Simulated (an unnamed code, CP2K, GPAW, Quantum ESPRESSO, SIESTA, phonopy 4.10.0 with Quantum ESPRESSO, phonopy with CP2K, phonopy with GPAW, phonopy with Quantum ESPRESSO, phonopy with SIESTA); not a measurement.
## CO2 (P4_2/mnm): modes at Γ in several programs

Is this structure of CO2 (P4_2/mnm) stable at the zone centre, and do the programs agree?

Calculated with Quantum ESPRESSO 7.5; DFT LDA, scalar-relativistic, plane waves, JTH PAW pseudopotentials (first level).

**1. Set-up**

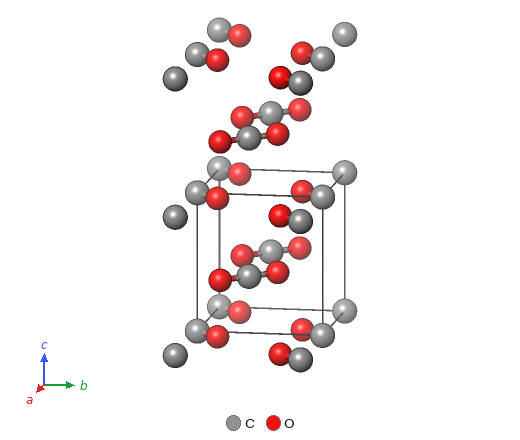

The cell as given, slightly off an axis (carbon grey, oxygen red). 2×1×2 cells are drawn. Bonds to atoms that aren't drawn are left out. Some periodic images of atoms are drawn too.

Structure file:

```cif
data_structure
_symmetry_space_group_name_H-M 'P4_2/mnm'
_symmetry_Int_Tables_number 136
_cell_length_a 4.2272
_cell_length_b 4.2272
_cell_length_c 4.6878
_cell_angle_alpha 90.000
_cell_angle_beta 90.000
_cell_angle_gamma 90.000
_cell_volume 83.77
loop_
_atom_site_label
_atom_site_type_symbol
_atom_site_symmetry_multiplicity
_atom_site_Wyckoff_symbol
_atom_site_fract_x
_atom_site_fract_y
_atom_site_fract_z
_atom_site_occupancy
C1 C 2 a 0.50000 0.50000 0.50000 1
O1 O 4 f 0.30483 0.69517 0.50000 1
```

**2. A first look**

A cheap run with smearing and empty bands tells whether the crystal has a gap, which sets the smearing width and the k meshes later on.

This step: DFT LDA, scalar-relativistic, plane waves, PAW; PAW set soft_1 (unnamed code).

Input file input.yaml:

```yaml
crystal:
  lattice:
    - [4.22721279, 0.0, 0.0]
    - [0.0, 4.22721279, 0.0]
    - [0.0, 0.0, 4.68777159]
  atoms:
    - { symbol: C, position: [0.5, 0.5, 0.5] }
    - { symbol: C, position: [0.0, 0.0, 0.0] }
    - { symbol: O, position: [0.30482686, 0.69517314, 0.5] }
    - { symbol: O, position: [0.69517314, 0.30482686, 0.5] }
    - { symbol: O, position: [0.19517314, 0.19517314, 0.0] }
    - { symbol: O, position: [0.80482686, 0.80482686, 0.0] }
kpoints:
  mp_grid: { grid: [4, 4, 4] }
hamiltonian:
  xc: lda
  pseudopotentials: { kind: paw, paw: { folder: soft_1 }, xc_functional: pbe }
scf:
  occupations: { method: gaussian, width: 0.1 }
output:
  forces: true
  stress: true
  eigenvalues: true
```

Command:

```sh
> dft run input.yaml --threads 4 --pin off --max-ram 9216MiB --backend cpu --events-out ev --progress --plain --runs-dir out
```

Numbers of over 12 decimals in the logs are rounded to 6 here.

Output:

```text
Engine: dft, aarch64-unknown-linux-gnu
Pseudopotentials: kind: paw
Pseudopotential: C, paw, valence charge 4, recommended cutoff 420 eV (normal), soft_1/C.paw
Pseudopotential: O, paw, valence charge 6, recommended cutoff 420 eV (normal), soft_1/O.paw
Functional definition: SPW92
  exchange = slater_x
  correlation = pw_c
Crystal: 6 atoms, lattice volume = 83.767 Å³
Basis set: ecut = 420 eV, 1643 PW (Γ)
Bands: 22, of which v1, the nominal top of the filled ones, is band 16 counted from 1 (15 counted from 0)
Symmetry: 16 space group operations
Space group: P42/mnm (ITA 136), of the structure as read, at distance tolerance 4.4e-5 Å
k-points: 18 of 64
Non-local potential: C, projectors of the file, l = 0: 2, l = 1: 2, l = 2: 1
Non-local potential: O, projectors of the file, l = 0: 2, l = 1: 2, l = 2: 1
PAW form: soft (Blöchl's): semilocal exchange-correlation on the pseudo side does not see the compensation charge
[...]
atom   1  C     -0.00000000    -0.00000000    -0.00000000
  atom   2  C      0.00000000    -0.00000000    -0.00000000
  atom   3  O      0.43756117    -0.43756117     0.00000000
  atom   4  O     -0.43756117     0.43756117    -0.00000000
  atom   5  O     -0.43756117    -0.43756117    -0.00000000
  atom   6  O      0.43756117     0.43756117     0.00000000
  max |Σ_I F_I| component: 1.11e-16 eV/Å
--- Stress (GPa, compression-positive) ---
       -3.770558       0.000000       0.000000
        0.000000      -3.770558       0.000000
        0.000000       0.000000      -1.411353
  P = ⅓ Tr σ = -2.9842 GPa (-29.842 kbar)
--- Band table (eV; the first three rows and the last of 18) ---
  k-point 0: bands = [... 12 lower, -3.2816, -2.3958, -2.3176, -2.3176, 4.4586, 5.5104, 5.9481, 5.9481, ... 1 higher]
  k-point 1: bands = [... 12 lower, -3.1606, -2.5349, -2.3168, -2.3168, 4.8953, 5.8238, 6.0203, 6.0203, ... 1 higher]
  k-point 2: bands = [... 12 lower, -2.8565, -2.8565, -2.3163, -2.3163, 5.8565, 5.8565, 6.0928, 6.0928, ... 1 higher]
  k-point 17: bands = [... 12 lower, -2.3570, -2.3570, -1.8302, -1.8302, 5.7111, 5.7111, 6.3965, 6.3965, ... 1 higher]
[key lines of the parts left out:]
SCF converged after 8 iterations
Free energy (F): -2704.043542 eV
Fermi energy:    1.315431 eV
```

The job ended after 1.6 s (4 threads of Arm Neoverse V1, shared host; peak memory 0.38 GiB).

Numbers from this step:

```yaml
pressure: -2.984 GPa
gap_on_the_k_mesh: 6.289 eV
volume_per_atom: 13.96 Å³
```

A gap of 6.3 eV opens on this mesh, so the crystal is taken as an insulator; the start stands at -3.0 GPa.

**3. Relaxing the cell, Quantum ESPRESSO LDA**

A level has its own equilibrium cell, which is sought here; levels that aren't relaxed below take the first one's cell. Plane waves with JTH PAW potentials: the basis doesn't move with the atoms and converges with the cutoff.

This step: DFT LDA, scalar-relativistic, plane waves, JTH PAW pseudopotentials (Quantum ESPRESSO 7.5).

Input file relax.py:

```python
import os
import numpy as np
from ase.io import read, write
from ase.calculators.espresso import Espresso, EspressoProfile
from ase.constraints import FixSymmetry
from ase.optimize import BFGS
from ase.filters import FrechetCellFilter

def calculator(label):
    return Espresso(profile=EspressoProfile(command='mpirun -n 4 pw.x -nk 4', pseudo_dir=os.path.abspath('pseudo')), directory=label,
                    pseudopotentials={'C': 'C.upf', 'O': 'O.upf'}, kpts=(6, 6, 4),
                    input_data=dict(ecutwfc=68.0, ecutrho=340.0, occupations='smearing', smearing='gaussian', degauss=0.002, conv_thr=1e-10,
                                    mixing_beta=0.7, electron_maxstep=200, tprnfor=True, tstress=True))

atoms = read('POSCAR')
atoms.set_constraint(FixSymmetry(atoms, symprec=1e-3))
atoms.calc = calculator('relax')
opt = BFGS(FrechetCellFilter(atoms), trajectory='relax.traj')
if not opt.run(fmax=0.002, steps=80):
    raise RuntimeError('relaxation not converged')
print('cell', atoms.cell.cellpar().round(4), 'volume per atom', round(atoms.get_volume() / len(atoms), 4))
```

Input file POSCAR:

```
C  O 
 1.0000000000000000
     4.2272127900000003    0.0000000000000000    0.0000000000000000
     0.0000000000000000    4.2272127900000003    0.0000000000000000
     0.0000000000000000    0.0000000000000000    4.6877715899999997
 C   O  
   2   4
Direct
  0.5000000000000000  0.5000000000000000  0.5000000000000000
  0.0000000000000000  0.0000000000000000  0.0000000000000000
  0.3048268600000000  0.6951731400000000  0.5000000000000000
  0.6951731400000000  0.3048268600000000  0.5000000000000000
  0.1951731400000000  0.1951731400000000  0.0000000000000000
  0.8048268600000000  0.8048268600000000  0.0000000000000000
```

Command:

```sh
> python relax.py
```

Output:

```text
[banners, grids, parts of the stress and lines that vanish by symmetry left out]
[clock times left out]
Step          Energy          fmax
BFGS:    0    -2700.923212        0.501228
BFGS:    1    -2700.926605        0.360579
BFGS:    2    -2700.929098        0.145615
BFGS:    3    -2700.929771        0.144879
[...]
BFGS:   15    -2700.977936        0.002211
BFGS:   16    -2700.977964        0.000163
cell [ 4.0992  4.0992  4.322  90.     90.     90.    ] volume per atom 12.1039
```

Step by step:

```csv
step,energy less that of the first step (eV),largest force (eV/Å),volume (Å³)
1,0.0000,0.5012,83.77
2,-0.0034,0.3608,83.62
3,-0.0059,0.0327,83.60
4,-0.0066,0.0139,83.52
5,-0.0147,0.3957,82.03
6,-0.0258,0.7029,79.28
7,-0.0398,0.8437,74.23
8,-0.0476,0.5502,72.21
9,-0.0530,0.0487,72.08
10,-0.0534,0.0001,72.30
11,-0.0534,0.0004,72.30
12,-0.0534,0.0379,72.12
13,-0.0537,0.0554,72.10
14,-0.0542,0.0425,72.29
15,-0.0546,0.0136,72.53
16,-0.0547,0.0023,72.62
17,-0.0548,0.0002,72.62
```

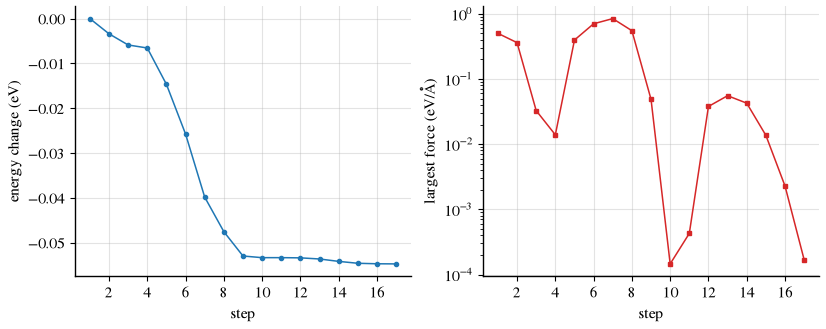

Energy and largest force along the relaxation.

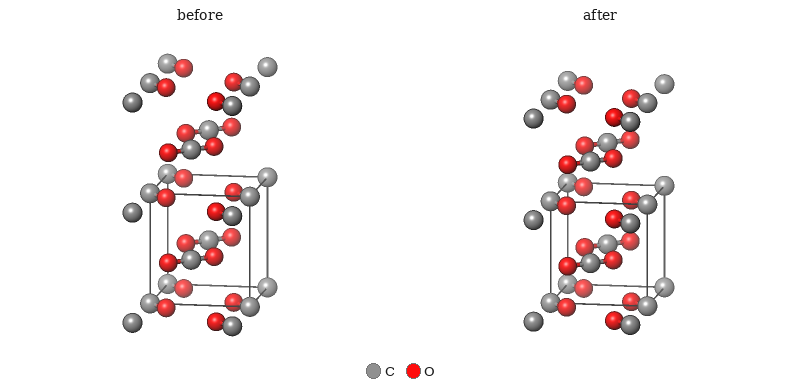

Before and after, at one scale. Bonds to atoms that aren't drawn are left out.

```csv
"conventional cell, symmetrised",before,after,change
a (Å),4.227,4.099,-3.0 %
b (Å),4.227,4.099,-3.0 %
c (Å),4.688,4.322,-7.8 %
volume (Å³/atom),13.96,12.10,-13.3 %
```

The atoms that moved most (Å, as changes of fractional coordinates times the final cell):

```csv
atom,dx,dy,dz,length
O6,-0.021,-0.021,0.000,0.030
O4,0.021,-0.021,0.000,0.030
O5,0.021,0.021,0.000,0.030
O3,-0.021,0.021,0.000,0.030
```

The relaxed structure:

```cif
data_structure
_symmetry_space_group_name_H-M 'P 1'
_symmetry_Int_Tables_number 1
_cell_length_a 4.0992
_cell_length_b 4.0992
_cell_length_c 4.3220
_cell_angle_alpha 90.000
_cell_angle_beta 90.000
_cell_angle_gamma 90.000
_cell_volume 72.62
loop_
_atom_site_label
_atom_site_type_symbol
_atom_site_fract_x
_atom_site_fract_y
_atom_site_fract_z
_atom_site_occupancy
C1 C 0.50000 0.50000 0.50000 1
C2 C 0.00000 0.00000 0.00000 1
O3 O 0.29971 0.70029 0.50000 1
O4 O 0.70029 0.29971 0.50000 1
O5 O 0.20029 0.20029 0.00000 1
O6 O 0.79971 0.79971 0.00000 1
```

Worked out from the results:

| Property | Result |
| --- | --- |
| volume per atom | 12.10 Å³ |

The cutoff is raised for this step, since the stress converges more slowly than the forces and a low one would shrink the cell.

**4. Forces on displaced atoms, Quantum ESPRESSO LDA (own cell)**

At the zone centre all cells move alike, so single atoms of the unit cell are moved, by 0.03 Å along the few directions that symmetry leaves unlike.

Input file forces.py:

```python
import os
import numpy as np
from ase.io import read, write
from ase.calculators.espresso import Espresso, EspressoProfile
from glob import glob

def calculator(label):
    return Espresso(profile=EspressoProfile(command='mpirun -n 4 pw.x -nk 4', pseudo_dir=os.path.abspath('pseudo')), directory=label,
                    pseudopotentials={'C': 'C.upf', 'O': 'O.upf'}, kpts=(6, 6, 4),
                    input_data=dict(ecutwfc=50.0, ecutrho=250.0, occupations='smearing', smearing='gaussian', degauss=0.002, conv_thr=1e-10,
                                    mixing_beta=0.7, electron_maxstep=200, tprnfor=True, tstress=False))

forces = []
for name in sorted(glob('POSCAR-*')):
    atoms = read(name, format='vasp')
    atoms.calc = calculator(name.replace('POSCAR', 'disp'))
    forces.append(atoms.get_forces())
    print(name, 'energy', round(atoms.get_potential_energy(), 6), 'eV  largest force', round(float(abs(forces[-1]).max()), 5), 'eV/A', flush=True)
np.save('forces.npy', np.array(forces))
```

Input file POSCAR:

```
C  O 
 1.0000000000000000
     4.0991708999999990    0.0000000000000000    0.0000000000000000
     0.0000000000000000    4.0991708999999990    0.0000000000000000
     0.0000000000000000    0.0000000000000000    4.3220020999999997
 C   O  
   2   4
Direct
  0.5000000000000000  0.5000000000000000  0.5000000000000000
  0.0000000000000000  0.0000000000000000  0.0000000000000000
  0.2997052000000000  0.7002948000000000  0.5000000000000000
  0.7002948000000000  0.2997052000000000  0.5000000000000000
  0.2002948000000000  0.2002948000000000  0.0000000000000000
  0.7997051999999999  0.7997051999999999  0.0000000000000000
```

Input file displace.py:

```python
import phonopy
from phonopy.interface.calculator import read_crystal_structure, write_supercells_with_displacements

cell, info = read_crystal_structure('POSCAR', interface_mode='vasp')
ph = phonopy.Phonopy(cell, supercell_matrix=[1, 1, 1], primitive_matrix='P')
ph.generate_displacements(distance=0.03)
write_supercells_with_displacements('vasp', ph.supercell, ph.supercells_with_displacements)
ph.save('phonopy_disp.yaml')
print(len(ph.supercells_with_displacements), 'displaced supercells of', len(ph.supercell), 'atoms')
```

Command:

```sh
> python displace.py
> python forces.py
```

Output:

```text
POSCAR-001 energy -2700.847496 eV  largest force 2.07623 eV/A
POSCAR-002 energy -2700.859689 eV  largest force 1.11121 eV/A
POSCAR-003 energy -2700.85965 eV  largest force 1.06131 eV/A
```

The largest force components lie between 1.1 and 2.1 eV/Å. The forces are taken at 50 Ry, well under the cutoff of the relaxation, so they carry a larger basis error.

**5. Force constants by phonopy, Quantum ESPRESSO LDA (own cell)**

Forces over shifts give the constants, symmetry fills in the rest, and the drift of the forces is removed so that the acoustic modes vanish at Γ.

Input file phonons.py:

```python
import numpy as np
import phonopy

ph = phonopy.load('phonopy_disp.yaml', produce_fc=False, is_nac=False)
f = np.load('forces.npy')
ph.forces = f - f.mean(axis=1, keepdims=True)
ph.produce_force_constants()
ph.symmetrize_force_constants()
ph.run_qpoints([[0, 0, 0]])
print('THz', np.round(ph.qpoints.frequencies[0], 3))
ph.set_irreps([0, 0, 0], degeneracy_tolerance=0.05)
ph.show_irreps()
```

Command:

```sh
> python phonons.py
```

Output:

```text
THz [-0.    -0.     0.     3.827  3.827  3.856  4.153  4.153  4.883  5.801
 18.392 18.453 18.453 18.795 40.803 40.885 72.528 72.528]

-------------------------------
  Irreducible representations
-------------------------------
q-point: [0. 0. 0.]
Point group: 4/mmm
Point group at q-point: 4/mmm

Original rotation matrices:

     1         2         3         4         5         6
 --------  --------  --------  --------  --------  --------
  1  0  0  -1  0  0   0 -1  0   0  1  0  -1  0  0   1  0  0
  0  1  0   0 -1  0   1  0  0  -1  0  0   0 -1  0   0  1  0
  0  0  1   0  0 -1   0  0  1   0  0 -1   0  0  1   0  0 -1

     7         8         9        10        11        12
 --------  --------  --------  --------  --------  --------
  0  1  0   0 -1  0   1  0  0  -1  0  0   0 -1  0   0  1  0
 -1  0  0   1  0  0   0 -1  0   0  1  0  -1  0  0   1  0  0
  0  0  1   0  0 -1   0  0 -1   0  0  1   0  0 -1   0  0  1

    13        14        15        16
 --------  --------  --------  --------
 -1  0  0   1  0  0   0  1  0   0 -1  0
  0  1  0   0 -1  0   1  0  0  -1  0  0
  0  0 -1   0  0  1   0  0 -1   0  0  1

Transformation matrix:

 1.000  0.000  0.000
 0.000  1.000  0.000
 0.000  0.000  1.000

Rotation matrices after transformation matrix:

     E         i        C4        S4        C2        sgh
 --------  --------  --------  --------  --------  --------
  1  0  0  -1  0  0   0 -1  0   0  1  0  -1  0  0   1  0  0
  0  1  0   0 -1  0   1  0  0  -1  0  0   0 -1  0   0  1  0
  0  0  1   0  0 -1   0  0  1   0  0 -1   0  0  1   0  0 -1

    C4        S4        C2'       sgv      C2''       sgd
 --------  --------  --------  --------  --------  --------
  0  1  0   0 -1  0   1  0  0  -1  0  0   0 -1  0   0  1  0
 -1  0  0   1  0  0   0 -1  0   0  1  0  -1  0  0   1  0  0
  0  0  1   0  0 -1   0  0 -1   0  0  1   0  0 -1   0  0  1

    C2'       sgv      C2''       sgd
 --------  --------  --------  --------
 -1  0  0   1  0  0   0  1  0   0 -1  0
  0  1  0   0 -1  0   1  0  0  -1  0  0
  0  0 -1   0  0  1   0  0 -1   0  0  1

Character table:

  1 (  -0.000): Not found. Try adjusting tolerance value in IRREPS.
    ( 3,   0.0) ( 3, 180.0) ( 1,   0.0) ( 1, 180.0) ( 1, 180.0) ( 1,   0.0)
    ( 1,   0.0) ( 1, 180.0) ( 1, 180.0) ( 1,   0.0) ( 1, 180.0) ( 1,   0.0)
    ( 1, 180.0) ( 1,   0.0) ( 1, 180.0) ( 1,   0.0)

  4 (   3.827): Not found. Try adjusting tolerance value in IRREPS.
    ( 3,   0.0) ( 1, 180.0) ( 1, 180.0) ( 1, 180.0) ( 1, 180.0) ( 3,   0.0)
    ( 1, 180.0) ( 1, 180.0) ( 1,   0.0) ( 1,   0.0) ( 1, 180.0) ( 1, 180.0)
    ( 1,   0.0) ( 1,   0.0) ( 1, 180.0) ( 1, 180.0)

  7 (   4.153): Eg
    ( 2,   0.0) ( 2,   0.0) ( 0,   0.0) ( 0,   0.0) ( 2, 180.0) ( 2, 180.0)
    ( 0,   0.0) ( 0,   0.0) ( 0,   0.0) ( 0,   0.0) ( 0,   0.0) ( 0,   0.0)
    ( 0,   0.0) ( 0,   0.0) ( 0,   0.0) ( 0,   0.0)

  9 (   4.883): B1u
    ( 1,   0.0) ( 1, 180.0) ( 1, 180.0) ( 1,   0.0) ( 1,   0.0) ( 1, 180.0)
    ( 1, 180.0) ( 1,   0.0) ( 1,   0.0) ( 1, 180.0) ( 1, 180.0) ( 1,   0.0)
    ( 1,   0.0) ( 1, 180.0) ( 1, 180.0) ( 1,   0.0)

 10 (   5.801): A2g
    ( 1,   0.0) ( 1,   0.0) ( 1,   0.0) ( 1,   0.0) ( 1,   0.0) ( 1,   0.0)
    ( 1,   0.0) ( 1,   0.0) ( 1, 180.0) ( 1, 180.0) ( 1, 180.0) ( 1, 180.0)
    ( 1, 180.0) ( 1, 180.0) ( 1, 180.0) ( 1, 180.0)

 11 (  18.392): B1u
    ( 1,   0.0) ( 1, 180.0) ( 1, 180.0) ( 1,   0.0) ( 1,   0.0) ( 1, 180.0)
    ( 1, 180.0) ( 1,   0.0) ( 1,   0.0) ( 1, 180.0) ( 1, 180.0) ( 1,   0.0)
    ( 1,   0.0) ( 1, 180.0) ( 1, 180.0) ( 1,   0.0)

 12 (  18.453): Eu
    ( 2,   0.0) ( 2, 180.0) ( 0,   0.0) ( 0,   0.0) ( 2, 180.0) ( 2,   0.0)
    ( 0,   0.0) ( 0,   0.0) ( 0,   0.0) ( 0,   0.0) ( 0,   0.0) ( 0,   0.0)
    ( 0,   0.0) ( 0,   0.0) ( 0,   0.0) ( 0,   0.0)

 14 (  18.795): A2u
    ( 1,   0.0) ( 1, 180.0) ( 1,   0.0) ( 1, 180.0) ( 1,   0.0) ( 1, 180.0)
    ( 1,   0.0) ( 1, 180.0) ( 1, 180.0) ( 1,   0.0) ( 1, 180.0) ( 1,   0.0)
    ( 1, 180.0) ( 1,   0.0) ( 1, 180.0) ( 1,   0.0)

 15 (  40.803): A1g
    ( 1,   0.0) ( 1,   0.0) ( 1,   0.0) ( 1,   0.0) ( 1,   0.0) ( 1,   0.0)
    ( 1,   0.0) ( 1,   0.0) ( 1,   0.0) ( 1,   0.0) ( 1,   0.0) ( 1,   0.0)
    ( 1,   0.0) ( 1,   0.0) ( 1,   0.0) ( 1,   0.0)

 16 (  40.885): B2g
    ( 1,   0.0) ( 1,   0.0) ( 1, 180.0) ( 1, 180.0) ( 1,   0.0) ( 1,   0.0)
    ( 1, 180.0) ( 1, 180.0) ( 1, 180.0) ( 1, 180.0) ( 1,   0.0) ( 1,   0.0)
    ( 1, 180.0) ( 1, 180.0) ( 1,   0.0) ( 1,   0.0)

 17 (  72.528): Eu
    ( 2,   0.0) ( 2, 180.0) ( 0,   0.0) ( 0,   0.0) ( 2, 180.0) ( 2,   0.0)
    ( 0,   0.0) ( 0,   0.0) ( 0,   0.0) ( 0,   0.0) ( 0,   0.0) ( 0,   0.0)
    ( 0,   0.0) ( 0,   0.0) ( 0,   0.0) ( 0,   0.0)
```

Numbers from this step:

```yaml
highest_optical_zone_centre_mode_no_lo_to_term: 2419 cm⁻¹
lowest_optical_zone_centre_mode: 127.7 cm⁻¹
```

No LO-TO term; unit eigenvectors of the mass-weighted matrix. Modes at Γ, with each element's share of the kinetic energy:

```csv
mode,frequency (cm⁻¹),C %,O %
1,0.0,27,73
2,0.0,27,73
3,0.0,27,73
4,127.7,27,73
5,127.7,27,73
6,128.6,0,100
7,138.5,0,100
8,138.5,0,100
9,162.9,31,69
10,193.5,0,100
11,613.5,69,31
12,615.5,73,27
13,615.5,73,27
14,626.9,73,27
15,1361.0,0,100
16,1363.8,0,100
17,2419.3,73,27
18,2419.3,73,27
```

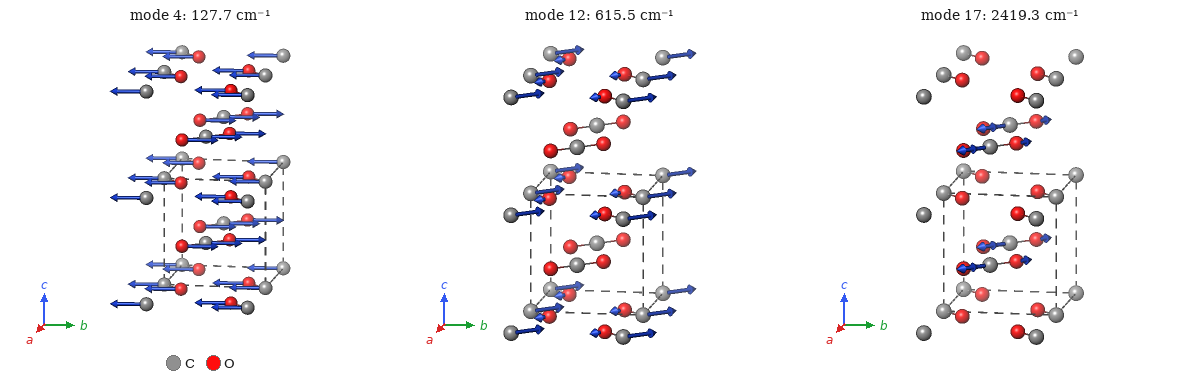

Displacement patterns of modes 4, 12 and 17 at Γ; arrows are exaggerated. Bonds to atoms that aren't drawn are left out. 2×1×2 cells are drawn. Some periodic images of atoms are drawn too.

The lowest optical mode at Γ lies at 128 cm⁻¹.

[end of part 1 of 3]

[Host names and launcher messages were left out of these logs when they were recorded.]

[Logs are printed without paths, hosts, clocks, repeated set-up lines and the standing remarks that a program may print on its own settings, such as how far it seeks lower states.]

[Hosts, paths, dates, database ids (printed as entryN), source tags and the programs' standing remarks are cut or masked in the printed files.]
